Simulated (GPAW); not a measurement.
# BAs with and without local fields

BAs, cubic, space group F4̄3m (No. 216), with a = 4.777 Å. The run used PBE in GPAW, in the random-phase approximation with local fields, on a mesh of 12 × 12 × 12 k-points, with Lorentzian lines of 0.30 eV full width, widened afterwards by a Gaussian of 0.46 eV to dampen the ripples of the k-mesh.

An outer field makes the electrons answer unevenly within the cell, and that unevenness acts back on them. Leaving it out gives the dashed curve.

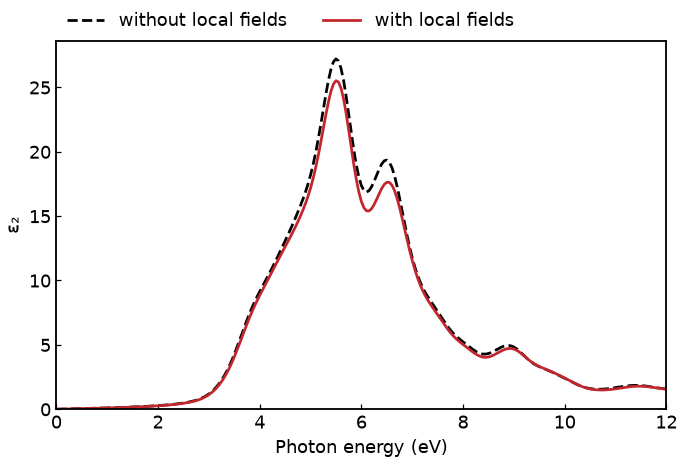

Local fields take the electrons' dielectric constant ε∞ from 10.01 to 9.58, a change of −4.3 %. Over the range shown they shrink the area under ε₂ by 5 %. The tallest peak of ε₂ stays near 5.5 eV while its height goes from 27.2 to 25.5.

Small bumps, above all near the onset, can be left over from the k-mesh. Excitons are missing, so measured absorption is stronger near its onset. The smallest gap of all, 1.19 eV on the mesh, is indirect; the weak absorption that sets in there needs phonons and is missing here. PBE as a rule gives too small gaps, so direct absorption probably starts at a higher energy in the real crystal.

Values given without a source come from calculations.

Measured cost of this study's runs, whether or not they are used above (GPAW, PBE, BAs, 2 atoms, cutoff 500 eV), all on 1 thread of Intel Xeon Platinum 8488C (Sapphire Rapids), shared host:

| run | k-mesh | local-field cutoff | wall time |
| --- | --- | --- | --- |
| SCF | 8×8×8 | – | 4.1 s |
| states at fixed density | 12×12×12 | – | 16 s |
| dielectric function | 12×12×12 | 50 eV | 3.5 s |

Each time is that of one step. Some steps read the files of earlier runs, which need not all be listed here.
